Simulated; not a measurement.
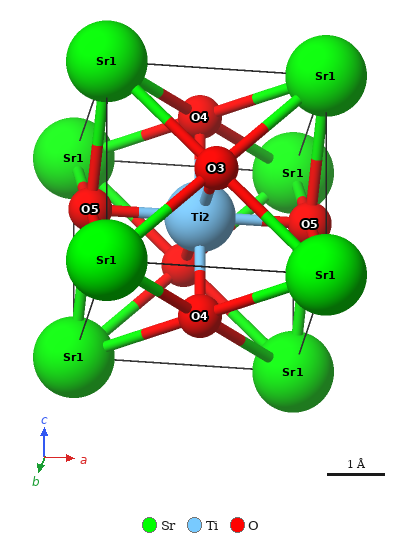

Figure 1. The structure as given in the input (ball-and-stick view of the cell of the calculation, seen at an oblique angle; atoms are numbered from 1 in the order of the input).

# Single-point calculation of SrTiO3

- system: SrTiO3 (Pm-3m, 5 atoms in the cell)
- method: DFT, PBE, plane waves, PAW, Ueff = 4 eV on Ti d, spin-polarised

The structure derives from a Materials Project entry. Figures and captions count atoms from 1; the log counts them from 0 in places.

Input file
```yaml
crystal:
  lattice:
    - [3.9471414569, 0.0, 0.0]
    - [0.0, 3.9471414569, 0.0]
    - [0.0, 0.0, 3.9471414569]
  atoms:
    - { symbol: Sr, position: [0.0, 0.0, 0.0] }
    - { symbol: Ti, position: [0.5, 0.5, 0.5] }
    - { symbol: O, position: [0.5, 0.0, 0.5] }
    - { symbol: O, position: [0.5, 0.5, 0.0] }
    - { symbol: O, position: [0.0, 0.5, 0.5] }
basis:
  ecutwfc: 420
  xc_grid: 2
kpoints:
  mp_grid: { grid: [6, 6, 6] }
hamiltonian:
  xc: pbe
  hubbard: { sites: [{ species: Ti, l: d, u_eff: 4.0 }] }
scf:
  occupations: { method: gaussian, width: 0.02 }
output:
  forces: true
  eigenvalues: true
  stress: true
magnetization:
  spin_polarized: true
```

Run as:
```bash
dft run input.yaml --threads 8 --pin off --max-ram 14336MiB --backend cpu --events-out ev --progress --plain --runs-dir out
```

Log
```
Sr: projections on atomic orbitals take those of the free atom [Ar 3d10] 4s2 4p6 5s2, of charge +0.00 (hamiltonian.pseudopotentials.projection_atoms); the dataset's partial waves leave at most 2.8e-6 of an orbital's norm unspanned inside its sphere
Ti: projections on atomic orbitals take those of the free atom [Ne] 3s2 3p6 3d2 4s2, of charge +0.00 (hamiltonian.pseudopotentials.projection_atoms); the dataset's partial waves leave at most 4.1e-7 of an orbital's norm unspanned inside its sphere
O: projections on atomic orbitals take those of the free atom [He] 2s2 2p4, of charge +0.00 (hamiltonian.pseudopotentials.projection_atoms); the dataset's partial waves leave at most 1.9e-8 of an orbital's norm unspanned inside its sphere
band count auto-derived: 26 (N_el = 40.0; filled up to band 20; 25 by the electrons, moments and atoms)
Engine: dft, aarch64-unknown-linux-gnu
Pseudopotentials: kind: paw
Pseudopotential: Sr, paw, valence charge 10, recommended cutoff 420 eV (normal), Sr.paw
Pseudopotential: Ti, paw, valence charge 12, recommended cutoff 420 eV (normal), Ti.paw
Pseudopotential: O, paw, valence charge 6, recommended cutoff 420 eV (normal), O.paw
Functional definition: PBE
  parameter kappa = 0.804
  parameter beta = 0.06672455060314922
  exchange = pbe_x(kappa = kappa, mu = beta*pi^2/3)
  correlation = pbe_c(beta = beta)
Crystal: 5 atoms, lattice volume = 61.496 Å³
Basis set: ecut = 420 eV, 1213 PW (Γ), exchange–correlation on 54×54×54 points (8 copies of the dense FFT grid, shifted against one another)
Bands: 26, of which v1, the nominal top of the filled ones, is band 20 counted from 1 (19 counted from 0)
Symmetry: 48 space group operations
Space group: Pm-3m (ITA 221), of the structure as read, at distance tolerance 3.9e-5 Å
k-points: 20 of 216
Non-local potential: Sr, projectors of the file, l = 0: 3, l = 1: 2, l = 2: 2
Non-local potential: Ti, projectors of the file, l = 0: 3, l = 1: 2, l = 2: 3, l = 3: 1
Non-local potential: O, projectors of the file, l = 0: 2, l = 1: 2, l = 2: 1
PAW form: soft (Blöchl's): semilocal exchange-correlation on the pseudo side does not see the compensation charge
PAW one-centre angular grid: Sr, 110 points (default); XC on 64 Gauss nodes
PAW one-centre angular grid: Ti, 590 points (default); XC on 64 Gauss nodes
PAW one-centre angular grid: O, 110 points (default); XC on 64 Gauss nodes
Initial density: superposition of atomic densities (chi_scale 0.1, normalization cell, long waves kept (reshape's long-wave potential 0.00 eV rms))
Initial wavefunctions: pseudopotential atomic-orbital guess
Functional: x = pbe(κ = 0.804, μ = 0.2195149727645171), c = pbe(β = 0.06672455060314922)
SCF iter   1: F=—  HF=-7751.504321 eV  |F-HF|=—  |Δ(HF+E_count)|=         —  Δρ=3.08e-2 (↑3.08e-2 ↓3.08e-2)  dr2=2.85e0  dr2_m=0.00e0  M=0.000 μB ∫|m|=0.000 μB  β_m=0.30  ethr=3.10e-3  ⟨swp⟩=7.7  Hψ=2782  notcnv=0
preconditioner: auto → Resta (q_TF=auto, 2.540 Å⁻¹)  ε∞=4.7  [insulator: Δε(μ)=3.275 eV  Ē_g=13.554 eV  σ=0.020 eV  W_gap=1.00  n_scr=18 (ndim 8)  ℏωp=25.9 eV  f_vac=0.000  D(μ)=0.00/eV (n_scr^D=0)  ε∞_Penn≈4.7]
spin=Collinear: Resta preconditioning applied to the charge; magnetization (m = ρ↑ − ρ↓) channel mixes plain (no charge-response kernel on spin).
SCF iter   2: F=—  HF=-7750.868571 eV  |F-HF|=—  |Δ(HF+E_count)|=   6.36e-1  Δρ=2.06e-2 (↑1.81e-2 ↓2.06e-2)  dr2=8.23e-1  dr2_m=6.07e-3  M=0.167 μB ∫|m|=0.167 μB  ethr=3.10e-3  ⟨swp⟩=2.2  Hψ=770  notcnv=0  defer=36
Mixer restart at iter 2: flushing history
SCF iter   3: F=—  HF=-7751.086413 eV  |F-HF|=—  |Δ(HF+E_count)|=         —  Δρ=2.10e-2 (↑2.10e-2 ↓1.86e-2)  dr2=9.66e-1  dr2_m=5.31e-3  M=0.000 μB ∫|m|=0.016 μB  β_m=0.30  ethr=2.06e-3  ⟨swp⟩=3.9  Hψ=2039  notcnv=0  defer=37
Mixer restart at iter 3: flushing history
SCF iter   4: F=—  HF=-7751.013736 eV  |F-HF|=—  |Δ(HF+E_count)|=         —  Δρ=1.41e-2 (↑1.41e-2 ↓1.41e-2)  dr2=4.48e-1  dr2_m=0.00e0  M=0.000 μB ∫|m|=0.000 μB  β_m=0.30  ethr=2.06e-3  ⟨swp⟩=8.4  Hψ=1849  notcnv=0  defer=1
SCF iter   5: F=—  HF=-7750.995168 eV  |F-HF|=—  |Δ(HF+E_count)|=   1.86e-2  Δρ=1.03e-2 (↑1.03e-2 ↓1.03e-2)  dr2=2.33e-1  dr2_m=0.00e0  M=0.000 μB ∫|m|=0.000 μB  β_m=0.65  ethr=1.12e-3  ⟨swp⟩=2.0  Hψ=763  notcnv=0  defer=34
SCF iter   6: F=—  HF=-7751.008594 eV  |F-HF|=—  |Δ(HF+E_count)|=   1.34e-2  Δρ=2.12e-3 (↑2.12e-3 ↓2.12e-3)  dr2=7.24e-3  dr2_m=0.00e0  M=0.000 μB ∫|m|=0.000 μB  β_m=0.75  ethr=5.82e-4  ⟨swp⟩=2.2  Hψ=927  notcnv=0  defer=36
SCF iter   7: F=—  HF=-7751.013503 eV  |F-HF|=—  |Δ(HF+E_count)|=   4.91e-3  Δρ=1.31e-3 (↑1.31e-3 ↓1.31e-3)  dr2=3.72e-3  dr2_m=0.00e0  M=0.000 μB ∫|m|=0.000 μB  β_m=0.69  ethr=1.81e-5  ⟨swp⟩=2.1  Hψ=871  notcnv=0  defer=36
SCF iter   8: F=—  HF=-7751.013455 eV  |F-HF|=—  |Δ(HF+E_count)|=   4.80e-5  Δρ=5.39e-4 (↑5.39e-4 ↓5.39e-4)  dr2=6.20e-4  dr2_m=0.00e0  M=0.000 μB ∫|m|=0.000 μB  β_m=0.65  ethr=9.29e-6  ⟨swp⟩=2.0  Hψ=787  notcnv=0  defer=36
SCF iter   9: F=—  HF=-7751.013496 eV  |F-HF|=—  |Δ(HF+E_count)|=   4.03e-5  Δρ=1.43e-4 (↑1.43e-4 ↓1.43e-4)  dr2=4.61e-5  dr2_m=0.00e0  M=0.000 μB ∫|m|=0.000 μB  β_m=0.83  ethr=1.55e-6  ⟨swp⟩=2.2  Hψ=700  notcnv=0  defer=36
SCF iter  10: F=—  HF=-7751.013527 eV  |F-HF|=—  |Δ(HF+E_count)|=   3.13e-5  Δρ=1.97e-5 (↑1.97e-5 ↓1.97e-5)  dr2=1.45e-6  dr2_m=0.00e0  M=0.000 μB ∫|m|=0.000 μB  β_m=0.91  ethr=1.15e-7  ⟨swp⟩=2.4  Hψ=837  notcnv=0  defer=36
SCF iter  11: F=-7751.013528 eV  HF=-7751.013528 eV  |F-HF|=4.20e-8  |Δ(HF+E_count)|=   1.26e-6  Δρ=3.93e-6 (↑3.93e-6 ↓3.93e-6)  dr2=3.75e-8  dr2_m=0.00e0  M=0.000 μB ∫|m|=0.000 μB  ethr=2.50e-10  ⟨swp⟩=9.2  Hψ=2565  notcnv=0
SCF 1 converged in 11 iterations: F = -7751.013528 eV  dr2 = 3.75e-8
  greatest PAW one-centre occupation: 0.999 electrons in one spin orbital (limit 2), on the Ti atom at site 1 (counted from 0), in its partial waves of l = 0
```

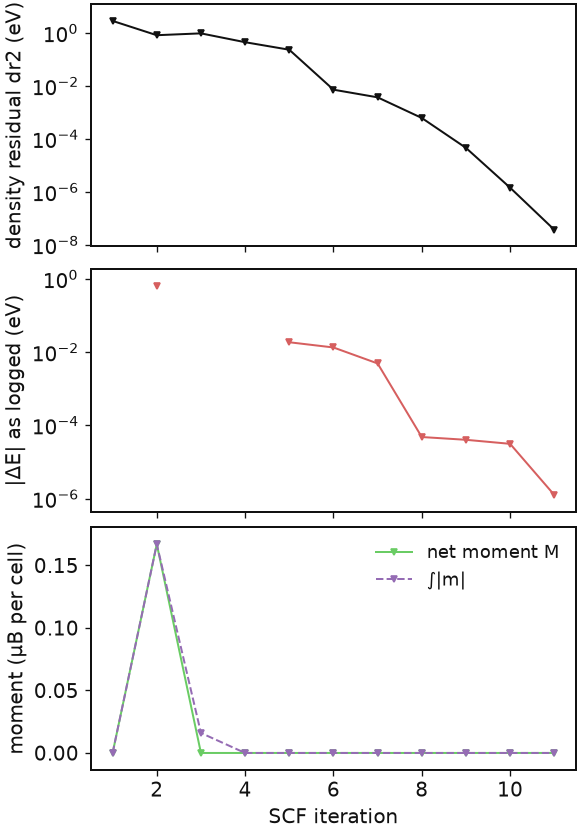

Figure 2. Convergence of the self-consistent field: density residual dr2, size of the energy change and magnetic moment against the SCF iteration. The residual falls almost steadily, with no more than small rises. The net moment starts and ends at 0.0 μB per cell, and ∫|m| falls to zero.

```
the search or the solves at the SCF's close seem to have found levels that the self-consistency loop had missed (the run counts 4). By its estimate they hold under 1e-12 electrons; where the run keeps them, the occupations were computed again with them
SCF converged after 11 iterations
Magnetization: 0.0000 μB (20.0000 up, 20.0000 down)
Absolute magnetization: 0.0000 μB (∫|ρ↑−ρ↓|)
Spin contamination: 0.0000 ħ² per cell (⟨S²⟩ above its minimum at these occupations)
Per-site moments (μB) at R_I (Å): [(0.0, 1.1513083273215723), (0.0, 0.814097925485625), (0.0, 0.814097925485625), (0.0, 0.814097925485625), (0.0, 0.814097925485625)]
Free energy (F): -7751.013528 eV
Harris-Foulkes:  -7751.013528 eV  (|F-HF|=4.20e-8)
Internal energy: -7751.013528 eV  (E = F + TS)
E sigma→0 (E₀):  -7751.013528 eV
Fermi energy:    10.872854 eV
--- Per-component energies (eV) ---
  E_band       = -225.094779
  E_kinetic    = 1044.876070
  E_local      = -2418.627338  (includes V_loc(G=0)·N_el)
  E_nonlocal   = 346.323653
  E_hartree    = 842.083576
  E_xc         = -496.068754
  E_vxc        = -571.657960  (∫ρ·V_xc dr)
  E_hubbard    = 3.359446  (on-site DFT+U / exact-exchange correction)
  E_vhub       = 2.324008  (the Hubbard potential's part of the band-sum identity)
  E_paw        = -4212.534265  (= ΣΔE_a)
  E_vpaw       = -312.509163  (= ΣTr[D̂ρ^β])
  E_aug_tail   = 0.007483  (compensation charges beyond the density's cutoff)
  E_ewald      = -2860.433398
  E_smearing   = -0.000000  (= −TS)
  E_closure    = -0.000000  (closes the sum)
  Σ components = -7751.013528   (vs F -7751.013528, Δ=0.00e0)
--- Forces (eV/Å), atoms counted from 1 ---
  atom   1  Sr    -0.00000000     0.00000000     0.00000000
  atom   2  Ti     0.00000000    -0.00000000     0.00000000
  atom   3  O     -0.00000000    -0.00000000    -0.00000000
  atom   4  O      0.00000000     0.00000000    -0.00000000
  atom   5  O      0.00000000     0.00000000     0.00000000
  max |Σ_I F_I| component: 2.59e-29 eV/Å
--- Stress (GPa, compression-positive) ---
        0.009285       0.000000       0.000000
        0.000000       0.009285       0.000000
        0.000000       0.000000       0.009285
  P = ⅓ Tr σ = 0.0093 GPa (0.093 kbar)
--- Band table (eV; the first three rows and the last of 40) ---
  k-point 0 ↑: bands = ["-47.9133", "-24.0994", "-24.0994", "-24.0994", "-23.1436", "-7.6488", "-6.5718", "-6.5718", "-5.1319", "-5.1319", "-5.1319", "6.8087", "6.8087", "6.8087", "8.5882", "8.5882", "8.5882", "9.2979", "9.2979", "9.2979", "12.0213", "12.0213", "12.0213", "13.5721", "13.5721", "15.0902"]
  k-point 1 ↑: bands = ["-47.9130", "-24.1144", "-24.0988", "-24.0988", "-23.1363", "-7.6585", "-6.5968", "-6.5640", "-5.1199", "-5.1199", "-4.9654", "6.4665", "6.8083", "6.8083", "8.3169", "8.3169", "8.3705", "8.5833", "9.1643", "9.1643", "12.0541", "12.4742", "12.4742", "13.5860", "14.2859", "15.5093"]
  k-point 2 ↑: bands = ["-47.9121", "-24.1443", "-24.0977", "-24.0977", "-23.1220", "-7.7438", "-6.5482", "-6.5061", "-5.0959", "-5.0959", "-4.6973", "5.7697", "6.8184", "6.8184", "7.6277", "7.8279", "7.8279", "7.9892", "8.9927", "8.9927", "12.1218", "13.2482", "13.2482", "13.6045", "15.2907", "16.4305"]
  k-point 19 ↓: bands = ["-47.9105", "-24.1464", "-24.1464", "-24.1464", "-23.0913", "-6.3806", "-6.3806", "-6.3806", "-5.3500", "-5.3500", "-5.3500", "4.9573", "5.6392", "5.6392", "6.2541", "6.2541", "6.2541", "9.7244", "9.7244", "9.7244", "14.1224", "14.1224", "14.1224", "16.4784", "16.4784", "16.4784"]
Occupation matrices written to [file]
```

Summary

- outcome: converged
- space group (tolerance 0.01 Å): Pm-3m (221)
- electrons treated: 40
- free energy: −7751.0135 eV
- Fermi energy: 10.873 eV
- gap on the k-point mesh: 2.30 eV
- net moment of the cell: 0.00 μB
- integrated absolute moment: 0.00 μB
- pressure: 0.01 GPa
- largest force (length of the vector): under 0.001 eV/Å
- hardware: 8 threads of Arm Neoverse V1, 24 GiB of memory available, shared host
- wall time: 1.2 s (CPU time 6.8 s)
- peak memory: 0.46 GiB

Notes

Settings chosen away from the usual ones: magnetization set to {"spin_polarized": true}; basis.xc_grid set to 2. The program warns: spin is on but no starting moments are given.
